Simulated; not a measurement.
# CH₃NSe: one molecule under many settings, part 2 of 2

Gaussian basis; the settings change from run to run.

## (6) HSE06/def2-SVPD

Options: charge +1, multiplicity 2, D3(BJ) with three-body dispersion.

The input, in.yaml:

```yaml
crystal:
  periodic: [false, false, false]
  atoms:
    - {symbol: N, position_ang: [-0.811614, -1.103026, -0.417022]}
    - {symbol: C, position_ang: [-0.109947, -0.090599, -0.168257]}
    - {symbol: Se, position_ang: [0.730134, 0.076603, 1.530557]}
    - {symbol: H, position_ang: [-1.199214, -1.063106, -1.357980]}
    - {symbol: H, position_ang: [0.084432, 0.746486, -0.845508]}
    - {symbol: H, position_ang: [1.348209, 1.369743, 1.212010]}
basis:
  gaussian: {orbitals: def2-SVPD}
total_charge: 1
magnetization: {spin_polarized: true, initial_magnetization: 1}
hamiltonian: {xc: {name: HSE06}, dispersion: d3bjatm}
output: {forces: true}
```

On the command line:

```
dft run in.yaml --threads 2 --pin off --events-out ev --progress --plain --max-ram 4352MiB
```

Log:

```text
Functional definition: HSE06
  name "HSE06"
  cite "Heyd, Scuseria & Ernzerhof, J. Chem. Phys. 118, 8207 (2003) doi:10.1063/1.1564060"
  cite "Krukau, Vydrov, Izmaylov & Scuseria, J. Chem. Phys. 125, 224106 (2006) doi:10.1063/1.2404663"
  cite "Heyd & Scuseria, J. Chem. Phys. 120, 7274 (2004) doi:10.1063/1.1668634"
  cite "Ernzerhof & Perdew, J. Chem. Phys. 109, 3313 (1998) doi:10.1063/1.476928"
  cite "Perdew, Burke & Ernzerhof, Phys. Rev. Lett. 77, 3865 (1996) doi:10.1103/PhysRevLett.77.3865"
  parent pbe
  parameter a = 0.25
  parameter omega = 0.11/bohr
  # The whole range is PBE's own exchange, as in plane waves. The composition of these papers is wPBEh.
  exchange = pbe_x - a*pbe_x_sr(omega) + a*exact_x_sr(omega)
  correlation = pbe_c
1026 factors; integrals over basis functions are off by at most 1.0e-3 eV
106 factors; integrals over basis functions are off by at most 2.9e-6 eV
mean field evaluation 1: about -67877.1610 eV, gradient 5.8e1 eV
mean field evaluation 2: about -67737.8482 eV, gradient 1.3e2 eV
mean field evaluation 4: about -67893.3448 eV, gradient 1.8e1 eV
mean field evaluation 8: about -67894.9358 eV, gradient 4.4e-1 eV
mean field evaluation 16: about -67894.9400 eV, gradient 1.7e-3 eV
mean field evaluation 32: about -67894.7836 eV, gradient 1.1e0 eV
mean field -67894.93995991 eV, -2495.0930226836 hartree, gradient 1.8e-5 eV, S^2 0.769879; 3 other end points of the search recorded, 0 dependent functions left out
the calculation of the forces begins
reference -67894.94000654 eV, -2495.0930243972 hartree; 25, 24 occupied and 80, 81 virtual orbitals, 1026 factors
Total energy: -67895.01081129 eV, -2495.0956264237 hartree
Atom 0 at    -0.811614    -1.103026    -0.417022 Å, force     0.075582    -0.338627     0.626363 eV/Å
Atom 1 at    -0.109947    -0.090599    -0.168257 Å, force     0.149214     0.573159    -0.426167 eV/Å
Atom 2 at     0.730134     0.076603     1.530557 Å, force    -0.232957    -0.589406     0.256967 eV/Å
Atom 3 at    -1.199214    -1.063106    -1.357980 Å, force    -0.249082    -0.197529    -0.305095 eV/Å
Atom 4 at     0.084432     0.746486    -0.845508 Å, force     0.101174     0.256167    -0.112135 eV/Å
Atom 5 at     1.348209     1.369743     1.212010 Å, force     0.156068     0.296235    -0.039932 eV/Å
Dipole moment:     0.095997     0.454846    -0.390062 e Å
```

It took 5 s on 2 threads of Arm Neoverse V2, shared host.

Largest force 0.730 eV/Å, ⟨S²⟩ 0.770.

## (7) PBE/ANO-RCC-VTZP

Options: D3(BJ) dispersion.

Changes to in.yaml since step 6:

```diff
@@ -10,6 +10,3 @@
 basis:
-  gaussian: {orbitals: def2-SVPD}
-total_charge: 1
-magnetization: {spin_polarized: true, initial_magnetization: 1}
-hamiltonian: {xc: {name: HSE06}, dispersion: d3bjatm}
-output: {forces: true}
+  gaussian: {orbitals: ANO-RCC-VTZP}
+hamiltonian: {xc: {name: PBE}, dispersion: d3bj}
```

Launched as before.

Log:

```text
Functional definition: PBE
  name "PBE"
  cite "Perdew, Burke & Ernzerhof, Phys. Rev. Lett. 77, 3865 (1996) doi:10.1103/PhysRevLett.77.3865"
  parent pbe
  parameter kappa = 0.804
  parameter beta = 0.06672455060314922
  exchange = pbe_x(kappa = kappa, mu = beta*pi^2/3)
  correlation = pbe_c(beta = beta)
1039 factors; their error is unknown
mean field evaluation 1: about -68670.9902 eV, gradient 8.3e1 eV
mean field evaluation 2: about -68476.8495 eV, gradient 2.0e2 eV
mean field evaluation 4: about -68684.7865 eV, gradient 2.3e1 eV
mean field evaluation 8: about -68686.4956 eV, gradient 4.3e-1 eV
mean field evaluation 16: about -68686.4585 eV, gradient 5.3e-5 eV
mean field -68686.45848238 eV, -2524.1807918737 hartree, gradient 5.3e-5 eV, S^2 0.000000; 0 other end points of the search recorded, 0 dependent functions left out
reference -68686.45853565 eV, -2524.1807938314 hartree; 25, 25 occupied and 120, 120 virtual orbitals, 1039 factors
Total energy: -68686.56563927 eV, -2524.1847298166 hartree
Relativity: scalar
```

It took 2.1 s on 2 threads of Arm Neoverse V2, shared host.

## (8) PBE0/ANO-RCC-VTZP

Options: charge +1, multiplicity 2, high accuracy.

Changes to in.yaml since step 7:

```diff
@@ -11,2 +11,6 @@
   gaussian: {orbitals: ANO-RCC-VTZP}
-hamiltonian: {xc: {name: PBE}, dispersion: d3bj}
+total_charge: 1
+magnetization: {spin_polarized: true, initial_magnetization: 1}
+hamiltonian: {xc: {name: PBE0}}
+accuracy: high
+output: {forces: true}
```

Same command.

Log:

```text
Functional definition: PBE0
  name "PBE0"
  cite "Adamo & Barone, J. Chem. Phys. 110, 6158 (1999) doi:10.1063/1.478522"
  cite "Perdew, Burke & Ernzerhof, Phys. Rev. Lett. 77, 3865 (1996) doi:10.1103/PhysRevLett.77.3865"
  parent pbe
  parameter a = 0.25
  parameter kappa = 0.804
  parameter beta = 0.06672455060314922
  exchange = (1 - a)*pbe_x(kappa = kappa, mu = beta*pi^2/3) + a*exact_x
  correlation = pbe_c(beta = beta)
2701 factors; integrals over basis functions are off by at most 4.1e-9 eV
mean field evaluation 1: about -68657.7576 eV, gradient 6.5e1 eV
mean field evaluation 2: about -68515.0251 eV, gradient 1.4e2 eV
mean field evaluation 4: about -68676.6948 eV, gradient 1.9e1 eV
mean field evaluation 8: about -68678.2938 eV, gradient 4.9e-1 eV
mean field evaluation 16: about -68678.4259 eV, gradient 2.0e-2 eV
mean field evaluation 32: about -68678.4259 eV, gradient 1.4e-7 eV
mean field -68678.42589520 eV, -2523.8855997397 hartree, gradient 7.5e-8 eV, S^2 0.771097; 2 other end points of the search recorded, 0 dependent functions left out
the calculation of the forces begins
reference -68678.42589918 eV, -2523.8855998859 hartree; 25, 24 occupied and 120, 121 virtual orbitals, 2701 factors
Total energy: -68678.42589918 eV, -2523.8855998859 hartree
Relativity: scalar
Atom 0 at    -0.811614    -1.103026    -0.417022 Å, force     0.209457    -0.133189     0.657365 eV/Å
Atom 1 at    -0.109947    -0.090599    -0.168257 Å, force     0.019180     0.615777    -0.780961 eV/Å
Atom 2 at     0.730134     0.076603     1.530557 Å, force    -0.234804    -0.524368     0.165571 eV/Å
Atom 3 at    -1.199214    -1.063106    -1.357980 Å, force    -0.146651    -0.137379    -0.151234 eV/Å
Atom 4 at     0.084432     0.746486    -0.845508 Å, force     0.059172    -0.010887     0.149735 eV/Å
Atom 5 at     1.348209     1.369743     1.212010 Å, force     0.093645     0.190045    -0.040476 eV/Å
Dipole moment:     0.094142     0.444245    -0.380098 e Å
```

Wall time 2 min (2 threads of Arm Neoverse V2, shared host); peak memory 0.89 GiB.

Largest force 0.995 eV/Å, ⟨S²⟩ 0.771.

## (9) RPBE/cc-pVTZ

This run has multiplicity 3, relativity set to scalar, high accuracy.

Changes to in.yaml since step 8:

```diff
@@ -10,6 +10,5 @@
 basis:
-  gaussian: {orbitals: ANO-RCC-VTZP}
-total_charge: 1
-magnetization: {spin_polarized: true, initial_magnetization: 1}
-hamiltonian: {xc: {name: PBE0}}
+  gaussian: {orbitals: cc-pVTZ}
+magnetization: {spin_polarized: true, initial_magnetization: 2}
+hamiltonian: {xc: {name: RPBE}, pseudopotentials: {relativity: scalar}}
 accuracy: high
```

Launched as before.

Log:

```text
Functional definition: RPBE
  name "RPBE"
  cite "Hammer, Hansen & Nørskov, Phys. Rev. B 59, 7413 (1999) doi:10.1103/PhysRevB.59.7413"
  cite "Perdew, Burke & Ernzerhof, Phys. Rev. Lett. 77, 3865 (1996) doi:10.1103/PhysRevLett.77.3865"
  parameter kappa = 0.804
  parameter beta = 0.06672455060314922
  exchange = rpbe_x(kappa = kappa, mu = beta*pi^2/3)
  correlation = pbe_c(beta = beta)
2470 factors; integrals over basis functions are off by at most 4.2e-9 eV
mean field evaluation 1: about -68501.7984 eV, gradient 5.6e1 eV
mean field evaluation 2: about -68326.8164 eV, gradient 1.5e2 eV
mean field evaluation 4: about -68497.4269 eV, gradient 5.4e1 eV
mean field evaluation 8: about -68517.0374 eV, gradient 5.8e0 eV
mean field evaluation 16: about -68517.2775 eV, gradient 2.8e-1 eV
mean field evaluation 32: about -68511.5396 eV, gradient 2.5e1 eV
mean field evaluation 64: about -68514.3843 eV, gradient 4.6e0 eV
mean field -68517.28033364 eV, -2517.9636095807 hartree, gradient 3.3e-8 eV, S^2 2.005451; 8 other end points of the search recorded, 0 dependent functions left out
the calculation of the forces begins
reference -68517.28033681 eV, -2517.9636096971 hartree; 26, 24 occupied and 119, 121 virtual orbitals, 2470 factors
Total energy: -68517.28033681 eV, -2517.9636096971 hartree
Relativity: scalar
Atom 0 at    -0.811614    -1.103026    -0.417022 Å, force    -5.139841    -6.624304    -1.011827 eV/Å
Atom 1 at    -0.109947    -0.090599    -0.168257 Å, force     5.092290     7.169090     1.109439 eV/Å
Atom 2 at     0.730134     0.076603     1.530557 Å, force     0.081251     0.060128    -0.224839 eV/Å
Atom 3 at    -1.199214    -1.063106    -1.357980 Å, force     0.160538    -0.525442    -0.301311 eV/Å
Atom 4 at     0.084432     0.746486    -0.845508 Å, force    -0.051960     0.273091     0.324195 eV/Å
Atom 5 at     1.348209     1.369743     1.212010 Å, force    -0.142277    -0.352562     0.104343 eV/Å
Dipole moment:     0.255982     0.386330     0.015539 e Å
```

Run time: 21 s. Hardware: 2 threads of Arm Neoverse V2, shared host; peak memory 0.56 GiB.

Largest force 8.863 eV/Å, dipole 2.23 D, ⟨S²⟩ 2.005.

## (10) B2PLYP/6-31G

Options: atoms shaken by 0.15 Å, a grid of angular degree 47.

The input, in.yaml:

```yaml
crystal:
  periodic: [false, false, false]
  atoms:
    - {symbol: N, position_ang: [-0.959920, -1.232000, -0.486160]}
    - {symbol: C, position_ang: [0.093484, -0.154508, -0.228280]}
    - {symbol: Se, position_ang: [0.701778, 0.208202, 1.535251]}
    - {symbol: H, position_ang: [-1.231526, -1.046725, -1.402851]}
    - {symbol: H, position_ang: [0.152166, 0.762074, -0.723181]}
    - {symbol: H, position_ang: [1.124382, 1.312846, 1.204619]}
basis:
  gaussian: {orbitals: 6-31G, final_grid: {core_spheres: 20, valence_spheres: 16, degree: 47}}
hamiltonian: {xc: {name: B2PLYP}}
```

Same command.

Log:

```text
Functional definition: B2PLYP
  name "B2PLYP"
  cite "Grimme, J. Chem. Phys. 124, 034108 (2006) doi:10.1063/1.2148954"
  cite "Becke, Phys. Rev. A 38, 3098 (1988) doi:10.1103/PhysRevA.38.3098"
  cite "Lee, Yang & Parr, Phys. Rev. B 37, 785 (1988) doi:10.1103/PhysRevB.37.785"
  parameter a = 0.53
  parameter c = 0.27
  exchange = (1 - a)*b88_x + a*exact_x
  correlation = (1 - c)*lyp_c + c*(mp2_os + mp2_ss)
605 factors; integrals over basis functions are off by at most 4.5e-4 eV
mean field evaluation 1: about -67887.6993 eV, gradient 4.1e1 eV
mean field evaluation 2: about -67887.8856 eV, gradient 4.1e1 eV
mean field evaluation 4: about -67892.0695 eV, gradient 7.9e0 eV
mean field evaluation 8: about -67892.2659 eV, gradient 1.0e0 eV
mean field evaluation 16: about -67892.2693 eV, gradient 4.0e-4 eV
mean field -67892.26927953 eV, -2494.9948769899 hartree, gradient 5.3e-6 eV, S^2 0.000000; 0 other end points of the search recorded, 0 dependent functions left out; unrestricted orbitals would lower it
11 core orbitals not correlated: weight in the atoms' cores, before any rotation towards them, 1.000 or more for the frozen orbitals, at most 0.000 for the correlated occupied ones
reference -67892.26939910 eV, -2494.9948813838 hartree; 14, 14 occupied and 28, 28 virtual orbitals, 605 factors
second order -14.52639285 eV of doubles, -0.00000000 eV of singles
Total energy: -67896.19152517 eV, -2495.1390168583 hartree
```

Run time: 1.6 s. Hardware: 2 threads of Arm Neoverse V2, shared host.

## (11) All runs side by side

```
              level  charge  multiplicity               geometry  functions  energy (eV)   time
   CAM-B3LYP/STO-3G       0             1                relaxed         31   -67165.547  0.5 s
  HSE06/aug-pcseg-2      -1             2                 scaled        220   -67914.473   25 s
      CCSD(T)/6-31G       0             1                relaxed         53   -67861.491  1.2 s
B3LYP5/x2c-TZVPPall       0             1  relaxed, point charge        152   -68693.997  2.4 s
    HSE06/def2-SVPD       1             2                relaxed        105   -67895.011    5 s
   PBE/ANO-RCC-VTZP       0             1                relaxed        145   -68686.566  2.1 s
  PBE0/ANO-RCC-VTZP       1             2                relaxed        145   -68678.426  2 min
       RPBE/cc-pVTZ       0             3                relaxed        145   -68517.280   21 s
       B2PLYP/6-31G       0             1                 shaken         53   -67896.192  1.6 s
```

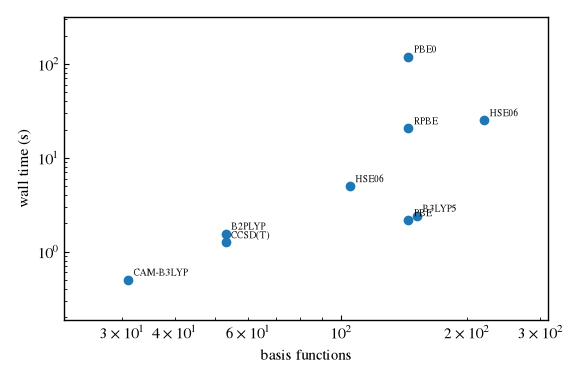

Wall time against the number of basis functions (shared host).

## (12) What came out

What follows sums up all 2 parts.

| quantity | value |
| --- | --- |
| runs | 9 |
| quickest | CAM-B3LYP/STO-3G, 0.5 s |
| slowest | PBE0/ANO-RCC-VTZP, 2 min |
| spread of total energies, same state and geometry | 1521.0 eV |

**Reading.** PBE0/ANO-RCC-VTZP took 239 times as long as CAM-B3LYP/STO-3G. The jobs differ in tasks and options as well as level. Total energies at one charge and spin differ by 1521 eV between levels, so only differences within one level mean anything. Some of these runs are scalar-relativistic and others not, which shifts the totals of all-electron atoms past neon by eV; core potentials, where a basis has them, take the core out of the total altogether. At the PBE0-D4/def2-TZVP geometry and in the same state, runs without warnings or point charges leave forces up to 3.48 eV/Å (CAM-B3LYP/STO-3G).
